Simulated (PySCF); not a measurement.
# From one method to the next for NaBr

Starting from one script, swap the method and compare what comes out for NaBr.

Program: PySCF 2.14.0. Level of theory: each script names its method and basis. These are calculated values, not measurements.

3 further runs of the same task are left out: 3 that didn't finish.

### 1 Starting geometry

NaBr: 2 atoms, charge 0, spin multiplicity 1.

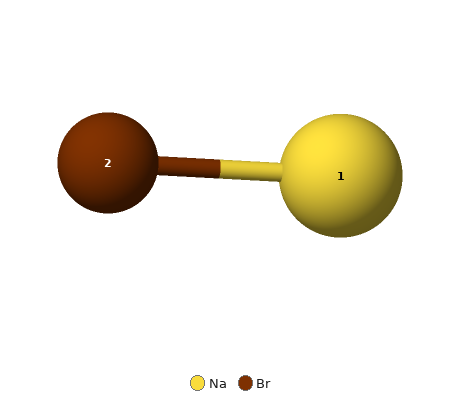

The starting geometry (sodium yellow, bromine brown); atoms are numbered from 1 in the order of the file.

### 2 The base run

input.py

```python
from pyscf import gto, dft

mol = gto.M(
    atom='Na 0 0 0; Br 0 0 2.502',
    basis='crenbl',
    ecp={'Na': 'crenbl', 'Br': 'crenbl'},
    charge=0,
    spin=0,
    verbose=4,
)
mf = dft.RKS(mol, xc='o3lyp')
mf.kernel()
mf.mulliken_pop()
mf.dip_moment()
print('orbital energies (hartree):', mf.mo_energy[..., max(0, mol.nelec[1]-3):mol.nelec[0]+3].round(4))
```

Run with:

```sh
OMP_NUM_THREADS=1 python input.py
```

Its log is not repeated here.

It gives: E(SCF) = -204.278375 Eh, 9 cycles, μ = 9.37 D.

The bond length is a typed value, not an optimised one.

### 3 MP2 (RHF)

Variant 1 changes step after the SCF: analyze → mp2; SCF type: RKS → RHF; functional: o3lyp → none (Hartree–Fock).

input.py, as its differences from that of step 2:

```diff
@@ -1,2 +1,2 @@
-from pyscf import gto, dft
+from pyscf import gto, scf, mp
 
@@ -10,5 +10,5 @@
 )
-mf = dft.RKS(mol, xc='o3lyp')
+mf = scf.RHF(mol)
 mf.kernel()
-mf.mulliken_pop()
+mp.MP2(mf).kernel()
 mf.dip_moment()
```

Run with:

```sh
OMP_NUM_THREADS=1 python input.py
```

What it wrote:

```text
PySCF version 2.14.0

[INPUT] verbose = 4
[INPUT] num. atoms = 2
[INPUT] num. electrons = 26
[INPUT] charge = 0
[INPUT] spin (= nelec alpha-beta = 2S) = 0
[INPUT] symmetry False subgroup None
[INPUT] Mole.unit = angstrom
[INPUT] Symbol           X                Y                Z      unit          X                Y                Z       unit  Magmom
[INPUT]  1 Na     0.000000000000   0.000000000000   0.000000000000 AA    0.000000000000   0.000000000000   0.000000000000 Bohr   0.0
[INPUT]  2 Br     0.000000000000   0.000000000000   2.502000000000 AA    0.000000000000   0.000000000000   4.728094763662 Bohr   0.0

nuclear repulsion = 32.3597575023022
number of shells = 20
number of NR pGTOs = 50
number of NR cGTOs = 50
basis = crenbl
ecp = {'Na': 'crenbl', 'Br': 'crenbl'}

******** <class 'pyscf.scf.hf.RHF'> ********
method = RHF
initial guess = minao
damping factor = 0
level_shift factor = 0
DIIS = <class 'pyscf.scf.diis.CDIIS'>
diis_start_cycle = 1
diis_space = 8
diis_damp = 0
SCF conv_tol = 1e-09
SCF conv_tol_grad = None
SCF max_cycles = 50
direct_scf = True
direct_scf_tol = 1e-13
Set gradient conv threshold to 3.16228e-05
Initial guess from minao.
init E= -180.251101935055
  HOMO = -0.477526462739611  LUMO = -0.0886058428943284  gap/eV = 10.58307
cycle= 1 E= -200.566795734274  delta_E= -20.3  |g|= 1.04  |ddm|= 5.26
  HOMO = -0.293589667815005  LUMO = -0.000703561512286122  gap/eV = 7.96984
cycle= 2 E= -200.60803164585  delta_E= -0.0412  |g|= 0.264  |ddm|= 0.387
  HOMO = -0.307887112175427  LUMO = 0.000798831704884595  gap/eV = 8.39977
cycle= 3 E= -200.611048239019  delta_E= -0.00302  |g|= 0.0406  |ddm|= 0.0836
  HOMO = -0.313861903968133  LUMO = 0.00154670221937314  gap/eV = 8.58271
cycle= 4 E= -200.611216831146  delta_E= -0.000169  |g|= 0.00441  |ddm|= 0.0476
  HOMO = -0.313031191227968  LUMO = 0.00198219140084177  gap/eV = 8.57195
cycle= 5 E= -200.611233022976  delta_E= -1.62e-05  |g|= 0.00142  |ddm|= 0.0131
  HOMO = -0.313768654485728  LUMO = 0.00208321749227292  gap/eV = 8.59477
cycle= 6 E= -200.61123478488  delta_E= -1.76e-06  |g|= 0.000357  |ddm|= 0.00411
  HOMO = -0.31392018080752  LUMO = 0.00212652200428831  gap/eV = 8.60007
cycle= 7 E= -200.611235010245  delta_E= -2.25e-07  |g|= 4.13e-05  |ddm|= 0.00159
  HOMO = -0.313926432319403  LUMO = 0.00212857789609  gap/eV = 8.60029
cycle= 8 E= -200.611235011367  delta_E= -1.12e-09  |g|= 8.82e-06  |ddm|= 0.000117
  HOMO = -0.313927129352133  LUMO = 0.00212854095016146  gap/eV = 8.60031
cycle= 9 E= -200.611235011396  delta_E= -2.84e-11  |g|= 1.06e-06  |ddm|= 2.47e-05
  HOMO = -0.313927155208388  LUMO = 0.00212847789520554  gap/eV = 8.60031
Extra cycle  E= -200.611235011397  delta_E= -1.05e-12  |g|= 2.91e-07  |ddm|= 5.53e-06
converged SCF energy = -200.611235011397

******** <class 'pyscf.mp.mp2.RMP2'> ********
nocc = 13, nmo = 50
E(RMP2) = -201.018500105986  E_corr = -0.407265094589472
E(SCS-RMP2) = -200.990078694167  E_corr = -0.37884368276997
E_corr(same-spin) = -0.12677818931238
E_corr(oppo-spin) = -0.280486905277092
Dipole moment(X, Y, Z, Debye): -0.00000, -0.00000, -10.63893
orbital energies (hartree): [-0.3294 -0.3139 -0.3139  0.0021  0.1431  0.7604]
```

It took 0.9 s on 1 thread of Arm Neoverse V1, shared host.

Result: E(SCF) = -200.611235 Eh, 9 cycles, E(MP2) − E(SCF) = -0.40727 Eh, μ = 10.64 D (of the SCF density).

### 4 Lda,vwn

Variant 2 changes functional: o3lyp → lda,vwn.

input.py, as its differences from that of step 2:

```diff
@@ -10,3 +10,3 @@
 )
-mf = dft.RKS(mol, xc='o3lyp')
+mf = dft.RKS(mol, xc='lda,vwn')
 mf.kernel()
```

Run with:

```sh
OMP_NUM_THREADS=1 python input.py
```

What it wrote:

```text
[... 20 set-up lines left out, the same as in an earlier log ...]
******** <class 'pyscf.dft.rks.RKS'> ********
method = RKS
[... 12 set-up lines left out, the same as in an earlier log ...]
XC library pyscf.dft.libxc version 7.0.0
    S. Lehtola, C. Steigemann, M. J.T. Oliveira, and M. A.L. Marques.,  SoftwareX 7, 1–5 (2018)
XC functionals = lda,vwn
    P. A. M. Dirac.,  Math. Proc. Cambridge Philos. Soc. 26, 376 (1930)
    F. Bloch.,  Z. Phys. 57, 545 (1929)
    S. H. Vosko, L. Wilk, and M. Nusair.,  Can. J. Phys. 58, 1200 (1980)
radial grids:
    Treutler-Ahlrichs [JCP 102, 346 (1995); DOI:10.1063/1.469408] (M4) radial grids
[... 1 set-up line left out, the same as in an earlier log ...]
becke partition: Becke, JCP 88, 2547 (1988); DOI:10.1063/1.454033
pruning grids: <function nwchem_prune>
grids dens level: 3
symmetrized grids: False
atomic radii adjust function: <function treutler_atomic_radii_adjust>
small_rho_cutoff = 0
[... 2 set-up lines left out, the same as in an earlier log ...]
tot grids = 38528
init E= -183.933496986689
  HOMO = -0.419301093289243  LUMO = -0.138008095053969  gap/eV = 7.65437
cycle= 1 E= -203.642355468217  delta_E= -19.7  |g|= 0.746  |ddm|= 4.56
  HOMO = -0.0568750259224051  LUMO = -0.0376830577208636  gap/eV = 0.52224
cycle= 2 E= -203.450364473829  delta_E= 0.192  |g|= 0.797  |ddm|= 2.13
  HOMO = -0.235985961387082  LUMO = -0.0660505730415166  gap/eV = 4.62418
cycle= 3 E= -203.721104353429  delta_E= -0.271  |g|= 0.266  |ddm|=  1.8
  HOMO = -0.181776632781122  LUMO = -0.0682896558275754  gap/eV = 3.08814
cycle= 4 E= -203.741884925727  delta_E= -0.0208  |g|= 0.0352  |ddm|= 0.351
  HOMO = -0.167339264237076  LUMO = -0.074902507103328  gap/eV = 2.51533
cycle= 5 E= -203.742936411255  delta_E= -0.00105  |g|= 0.0113  |ddm|= 0.154
  HOMO = -0.169247017990442  LUMO = -0.076557247272794  gap/eV = 2.52222
cycle= 6 E= -203.74298465824  delta_E= -4.82e-05  |g|= 0.00271  |ddm|= 0.0203
  HOMO = -0.169574908692807  LUMO = -0.07694736760706  gap/eV = 2.52052
cycle= 7 E= -203.742986073393  delta_E= -1.42e-06  |g|= 0.000747  |ddm|= 0.00297
  HOMO = -0.169784421099314  LUMO = -0.0771461497648347  gap/eV = 2.52082
cycle= 8 E= -203.742986225331  delta_E= -1.52e-07  |g|= 5.78e-05  |ddm|= 0.00108
  HOMO = -0.169783291129783  LUMO = -0.0771486824929291  gap/eV = 2.52072
cycle= 9 E= -203.742986225524  delta_E= -1.93e-10  |g|= 1.38e-05  |ddm|= 4.24e-05
  HOMO = -0.169790158864144  LUMO = -0.0771509513047639  gap/eV = 2.52084
Extra cycle  E= -203.74298622547  delta_E= 5.4e-11  |g|= 1.93e-05  |ddm|= 5.99e-05
converged SCF energy = -203.74298622547
 ** Mulliken pop  **
pop of  0 Na 2s          -0.07648
pop of  0 Na 3s           1.14330
pop of  0 Na 4s           0.93028
pop of  0 Na 5s           0.00826
pop of  0 Na 6s           0.23259
pop of  0 Na 7s           0.00731
pop of  0 Na 2px          0.05538
pop of  0 Na 2py          0.05538
pop of  0 Na 2pz          0.05563
pop of  0 Na 3px          0.49367
pop of  0 Na 3py          0.49367
pop of  0 Na 3pz          0.49543
pop of  0 Na 4px          0.94995
pop of  0 Na 4py          0.94995
pop of  0 Na 4pz          0.95237
pop of  0 Na 5px          0.50180
pop of  0 Na 5py          0.50180
pop of  0 Na 5pz          0.49858
pop of  1 Br 4s          -0.45351
pop of  1 Br 5s           1.28499
pop of  1 Br 6s           1.17047
pop of  1 Br 4px         -0.02957
pop of  1 Br 4py         -0.02957
pop of  1 Br 4pz         -0.02649
pop of  1 Br 5px          0.89979
pop of  1 Br 5py          0.89979
pop of  1 Br 5pz          0.81308
pop of  1 Br 6px          1.12899
pop of  1 Br 6py          1.12899
pop of  1 Br 6pz          0.96425
pop of  1 Br 3dxy         0.03220
pop of  1 Br 3dyz         0.03217
pop of  1 Br 3dz^2        0.03216
pop of  1 Br 3dxz         0.03217
pop of  1 Br 3dx2-y2      0.03220
pop of  1 Br 4dxy         0.38593
pop of  1 Br 4dyz         0.38563
pop of  1 Br 4dz^2        0.38550
pop of  1 Br 4dxz         0.38563
pop of  1 Br 4dx2-y2      0.38593
pop of  1 Br 5dxy         0.99489
pop of  1 Br 5dyz         0.99429
pop of  1 Br 5dz^2        0.99402
pop of  1 Br 5dxz         0.99429
pop of  1 Br 5dx2-y2      0.99488
pop of  1 Br 6dxy         0.58698
pop of  1 Br 6dyz         0.58791
pop of  1 Br 6dz^2        0.58827
pop of  1 Br 6dxz         0.58791
pop of  1 Br 6dx2-y2      0.58698
 ** Mulliken atomic charges  **
charge of    0Na =      0.75116
charge of    1Br =     -0.75116
Dipole moment(X, Y, Z, Debye): -0.00000, -0.00000, -9.27532
orbital energies (hartree): [-0.2    -0.1698 -0.1698 -0.0772  0.0691  0.518 ]
```

It took 1.4 s on 1 thread of Arm Neoverse V1, shared host.

Result: E(SCF) = -203.742986 Eh, 9 cycles, μ = 9.28 D.

### 5 Gradient

Variant 3 changes step after the SCF: analyze → gradient.

input.py, as its differences from that of step 2:

```diff
@@ -12,3 +12,5 @@
 mf.kernel()
-mf.mulliken_pop()
+g = mf.nuc_grad_method()
+g.grid_response = True
+g.kernel()
 mf.dip_moment()
```

Run with:

```sh
OMP_NUM_THREADS=1 python input.py
```

What it wrote:

```text
[... 36 set-up lines left out, the same as in an earlier log ...]
XC functionals = o3lyp
    W.-M. Hoe, A. J. Cohen, and N. C. Handy.,  Chem. Phys. Lett. 341, 319–328 (2001)
    A. J. Cohen and N. C. Handy.,  Mol. Phys. 99, 607 (2001)
[... 12 set-up lines left out, the same as in an earlier log ...]
init E= -184.457468576516
  HOMO = -0.427680653432129  LUMO = -0.123253534848065  gap/eV = 8.28388
cycle= 1 E= -204.197141704738  delta_E= -19.7  |g|= 0.623  |ddm|= 4.69
  HOMO = -0.0791948156127494  LUMO = -0.0557813153585327  gap/eV = 0.63711
cycle= 2 E= -204.051515066036  delta_E= 0.146  |g|= 0.65  |ddm|= 1.98
  HOMO = -0.242147310870186  LUMO = -0.06685051938419  gap/eV = 4.77007
cycle= 3 E= -204.26563294844  delta_E= -0.214  |g|=  0.2  |ddm|= 1.64
  HOMO = -0.194731940907567  LUMO = -0.0758828849436761  gap/eV = 3.23405
cycle= 4 E= -204.277986949549  delta_E= -0.0124  |g|= 0.0291  |ddm|= 0.289
  HOMO = -0.184815588525532  LUMO = -0.0798996232375813  gap/eV = 2.85491
cycle= 5 E= -204.278360641098  delta_E= -0.000374  |g|= 0.0062  |ddm|= 0.0791
  HOMO = -0.185278824536511  LUMO = -0.0785483865736376  gap/eV = 2.90428
cycle= 6 E= -204.278374449173  delta_E= -1.38e-05  |g|= 0.00163  |ddm|= 0.0164
  HOMO = -0.185426912455191  LUMO = -0.0784196650474329  gap/eV = 2.91182
cycle= 7 E= -204.278374860631  delta_E= -4.11e-07  |g|= 0.000205  |ddm|= 0.00236
  HOMO = -0.185453242438007  LUMO = -0.0784787406049441  gap/eV = 2.91092
cycle= 8 E= -204.278374866282  delta_E= -5.65e-09  |g|= 1.78e-05  |ddm|= 0.000208
  HOMO = -0.185453022342012  LUMO = -0.0784857575034863  gap/eV = 2.91073
cycle= 9 E= -204.27837486634  delta_E= -5.85e-11  |g|= 3.8e-06  |ddm|= 3.78e-05
  HOMO = -0.185455274866782  LUMO = -0.0784853516320845  gap/eV = 2.91080
Extra cycle  E= -204.278374866338  delta_E= 2.25e-12  |g|= 4.8e-06  |ddm|= 2.18e-05
converged SCF energy = -204.278374866338

******** <class 'pyscf.grad.rks.Gradients'> for <class 'pyscf.dft.rks.RKS'> ********
unit = Eh/Bohr
grid_response = True
--------------- RKS gradients ---------------
         x                y                z
0 Na     0.0000000000    -0.0000000000     0.0106929541
1 Br    -0.0000000000     0.0000000000    -0.0106929541
----------------------------------------------
Dipole moment(X, Y, Z, Debye): -0.00000, -0.00000, -9.37449
orbital energies (hartree): [-0.2113 -0.1855 -0.1855 -0.0785  0.0652  0.5615]
```

It took 2.7 s on 1 thread of Arm Neoverse V1, shared host.

This run: E(SCF) = -204.278375 Eh (no change), 9 cycles, μ = 9.37 D, gradient on the second atom -0.0107 Eh/bohr.

### 6 0.5*hf+0.5*b88,lyp

Variant 4 changes functional: o3lyp → 0.5*hf+0.5*b88,lyp.

input.py, as its differences from that of step 2:

```diff
@@ -10,3 +10,3 @@
 )
-mf = dft.RKS(mol, xc='o3lyp')
+mf = dft.RKS(mol, xc='0.5*hf+0.5*b88,lyp')
 mf.kernel()
```

Run with:

```sh
OMP_NUM_THREADS=1 python input.py
```

What it wrote:

```text
[... 36 set-up lines left out, the same as in an earlier log ...]
XC functionals = 0.5*hf+0.5*b88,lyp
    A. D. Becke.,  Phys. Rev. A 38, 3098 (1988)
    C. Lee, W. Yang, and R. G. Parr.,  Phys. Rev. B 37, 785 (1988)
    B. Miehlich, A. Savin, H. Stoll, and H. Preuss.,  Chem. Phys. Lett. 157, 200 (1989)
[... 12 set-up lines left out, the same as in an earlier log ...]
init E= -182.862046294402
  HOMO = -0.45915688958983  LUMO = -0.119005278464292  gap/eV = 9.25600
cycle= 1 E= -202.88391551977  delta_E=  -20  |g|= 0.771  |ddm|= 4.94
  HOMO = -0.1856340794727  LUMO = -0.0440639342129354  gap/eV = 3.85232
cycle= 2 E= -202.925337639859  delta_E= -0.0414  |g|= 0.283  |ddm|= 0.745
  HOMO = -0.255793173076465  LUMO = -0.0454782952839308  gap/eV = 5.72296
cycle= 3 E= -202.933989386118  delta_E= -0.00865  |g|= 0.0221  |ddm|= 0.293
  HOMO = -0.246021168885213  LUMO = -0.0444728195853741  gap/eV = 5.48441
cycle= 4 E= -202.93413505832  delta_E= -0.000146  |g|= 0.0111  |ddm|= 0.0449
  HOMO = -0.249120806979918  LUMO = -0.0444656852406444  gap/eV = 5.56895
cycle= 5 E= -202.934157468237  delta_E= -2.24e-05  |g|= 0.000438  |ddm|= 0.0142
  HOMO = -0.249307834816302  LUMO = -0.0444133517769583  gap/eV = 5.57546
cycle= 6 E= -202.93415759561  delta_E= -1.27e-07  |g|= 0.000135  |ddm|= 0.00154
  HOMO = -0.24931218752602  LUMO = -0.044411511361107  gap/eV = 5.57563
cycle= 7 E= -202.934157598878  delta_E= -3.27e-09  |g|= 3.24e-05  |ddm|= 0.00014
  HOMO = -0.249326837628396  LUMO = -0.0444126544600931  gap/eV = 5.57600
cycle= 8 E= -202.934157599386  delta_E= -5.08e-10  |g|= 2.68e-06  |ddm|= 9.23e-05
  HOMO = -0.249327876665656  LUMO = -0.0444127257668132  gap/eV = 5.57603
Extra cycle  E= -202.934157599391  delta_E= -5.26e-12  |g|= 1.02e-06  |ddm|= 9.12e-06
converged SCF energy = -202.934157599391
 ** Mulliken pop  **
pop of  0 Na 2s          -0.07803
pop of  0 Na 3s           1.17488
pop of  0 Na 4s           0.91955
pop of  0 Na 5s          -0.01719
pop of  0 Na 6s           0.19103
pop of  0 Na 7s           0.00160
pop of  0 Na 2px          0.05475
pop of  0 Na 2py          0.05475
pop of  0 Na 2pz          0.05508
pop of  0 Na 3px          0.49275
pop of  0 Na 3py          0.49275
pop of  0 Na 3pz          0.49512
pop of  0 Na 4px          0.96989
pop of  0 Na 4py          0.96989
pop of  0 Na 4pz          0.97339
pop of  0 Na 5px          0.48323
pop of  0 Na 5py          0.48323
pop of  0 Na 5pz          0.47894
pop of  1 Br 4s          -0.43516
pop of  1 Br 5s           1.21147
pop of  1 Br 6s           1.22161
pop of  1 Br 4px         -0.02978
pop of  1 Br 4py         -0.02978
pop of  1 Br 4pz         -0.02732
pop of  1 Br 5px          0.92310
pop of  1 Br 5py          0.92310
pop of  1 Br 5pz          0.85143
pop of  1 Br 6px          1.10606
pop of  1 Br 6py          1.10606
pop of  1 Br 6pz          0.98367
pop of  1 Br 3dxy         0.03185
pop of  1 Br 3dyz         0.03182
pop of  1 Br 3dz^2        0.03181
pop of  1 Br 3dxz         0.03182
pop of  1 Br 3dx2-y2      0.03185
pop of  1 Br 4dxy         0.38300
pop of  1 Br 4dyz         0.38275
pop of  1 Br 4dz^2        0.38263
pop of  1 Br 4dxz         0.38275
pop of  1 Br 4dx2-y2      0.38300
pop of  1 Br 5dxy         0.99319
pop of  1 Br 5dyz         0.99273
pop of  1 Br 5dz^2        0.99247
pop of  1 Br 5dxz         0.99273
pop of  1 Br 5dx2-y2      0.99319
pop of  1 Br 6dxy         0.59196
pop of  1 Br 6dyz         0.59270
pop of  1 Br 6dz^2        0.59301
pop of  1 Br 6dxz         0.59270
pop of  1 Br 6dx2-y2      0.59196
 ** Mulliken atomic charges  **
charge of    0Na =      0.80439
charge of    1Br =     -0.80439
Dipole moment(X, Y, Z, Debye):  0.00000, -0.00000, -9.95684
orbital energies (hartree): [-0.2698 -0.2493 -0.2493 -0.0444  0.0936  0.6321]
```

Run time: 1.5 s. Hardware: 1 thread of Arm Neoverse V1, shared host.

This run: E(SCF) = -202.934158 Eh, 8 cycles, μ = 9.96 D.

### 7 All runs together

| run | E(SCF) (hartree) | from base (eV) | cycles | gap (eV) | SCF dipole (D) | after the SCF |
| --- | --- | --- | --- | --- | --- | --- |
| base | -204.278375 | 0 | 9 | 2.91 | 9.37 | n/a |
| MP2 (RHF) | -200.611235 | not comparable | 9 | 8.60 | 10.64 | MP2 correlation -11.082 eV |
| lda,vwn | -203.742986 | not comparable | 9 | 2.52 | 9.28 | n/a |
| gradient | -204.278375 | 0.0000 | 9 | 2.91 | 9.37 | n/a |
| 0.5*hf+0.5*b88,lyp | -202.934158 | not comparable | 8 | 5.58 | 9.96 | n/a |

Wall time on 1 thread of Arm Neoverse V1, shared host, start-up included: base 1.7 s; MP2 (RHF) 0.9 s; lda,vwn 1.4 s; gradient 2.7 s; 0.5*hf+0.5*b88,lyp 1.5 s.

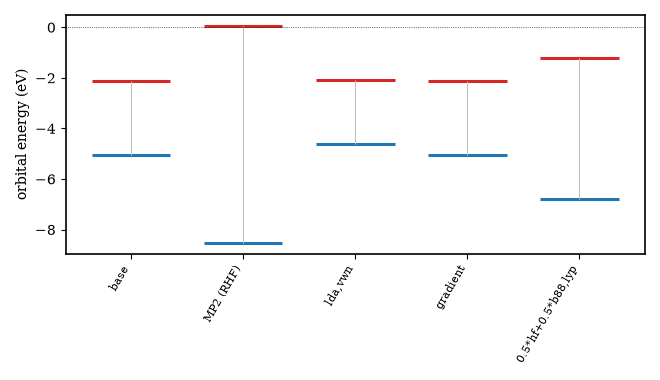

Frontier levels by run: filled blue, empty red.

The gap between the frontier levels is 2.5 eV with lda,vwn (0 % exact exchange) and 2.9 eV with o3lyp (12 %). Total energies of different functionals can't be compared with each other; differences within one functional can.
